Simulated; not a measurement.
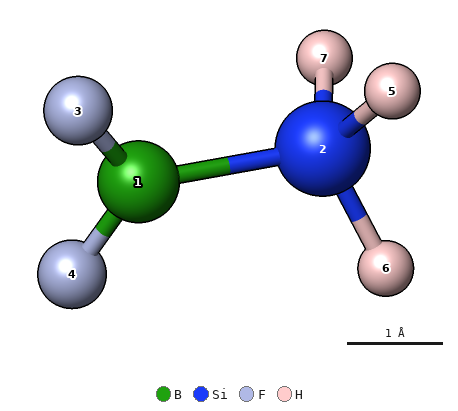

The input geometry (ball-and-stick view, seen at a tilt; atoms are numbered from 1 in the order of the input). Bond lengths as drawn: B–F 1.32 Å, B–Si 2.03 Å and H–Si 1.49 Å.

**BSiH₃F₂: single-point calculation**

- system: BSiH₃F₂
- method: RKS BHLYP-D4/def2-TZVPP

The geometry comes from this level: PBE0-D4/def2-TZVP.

### Input file
```yaml
crystal:
  periodic: [false, false, false]
  atoms:
    - {symbol: B, position_ang: [-0.622644, -0.690313, -0.284980]}
    - {symbol: Si, position_ang: [1.179874, -0.999360, 0.606776]}
    - {symbol: F, position_ang: [-0.748842, -0.625419, -1.596753]}
    - {symbol: F, position_ang: [-1.734288, -0.567107, 0.414977]}
    - {symbol: H, position_ang: [2.274092, -0.439440, -0.226641]}
    - {symbol: H, position_ang: [1.204683, -0.379608, 1.956100]}
    - {symbol: H, position_ang: [1.384713, -2.466639, 0.747303]}
basis:
  gaussian: {orbitals: def2-TZVPP}
hamiltonian: {xc: {name: BHLYP}, dispersion: d4}
```

Machine: 8 threads of Intel Xeon, 31 GiB of memory available, shared host.

Command:
```bash
dft run in.yaml --threads 8 --pin off --events-out ev --progress --plain --max-ram 19148MiB
```

### Log
```
Functional definition: BHLYP
  name "BHLYP"
  cite "Becke, J. Chem. Phys. 98, 1372 (1993) doi:10.1063/1.464304"
  cite "Becke, Phys. Rev. A 38, 3098 (1988) doi:10.1103/PhysRevA.38.3098"
  cite "Lee, Yang & Parr, Phys. Rev. B 37, 785 (1988) doi:10.1103/PhysRevB.37.785"
  parameter a = 0.5
  exchange = (1 - a)*b88_x + a*exact_x
  correlation = lyp_c
1046 factors; their error is unknown
mean field evaluation 1: about -14038.1091 eV, gradient 3.6e1 eV
mean field evaluation 2: about -14037.9325 eV, gradient 4.1e1 eV
mean field evaluation 4: about -14039.9977 eV, gradient 5.7e-1 eV
mean field evaluation 8: about -14040.0981 eV, gradient 6.1e-3 eV
mean field -14040.09805131 eV, -515.9640866652 hartree, gradient 4.8e-5 eV, S^2 0.000000; 0 other end points of the search recorded, 0 dependent functions left out
reference -14040.09822003 eV, -515.9640928657 hartree; 20, 20 occupied and 157, 157 virtual orbitals, 1046 factors
Total energy: -14040.22837379 eV, -515.9688759283 hartree
```

### Summary

- outcome: converged
- total energy: −14040.2284 eV
- mean-field energy: −14040.0982 eV
- dispersion energy: −0.1302 eV
- SCF solution under orbital rotations: stable
- wall time: 0.6 s (CPU time 3.1 s)
- peak memory: 0.5 GiB
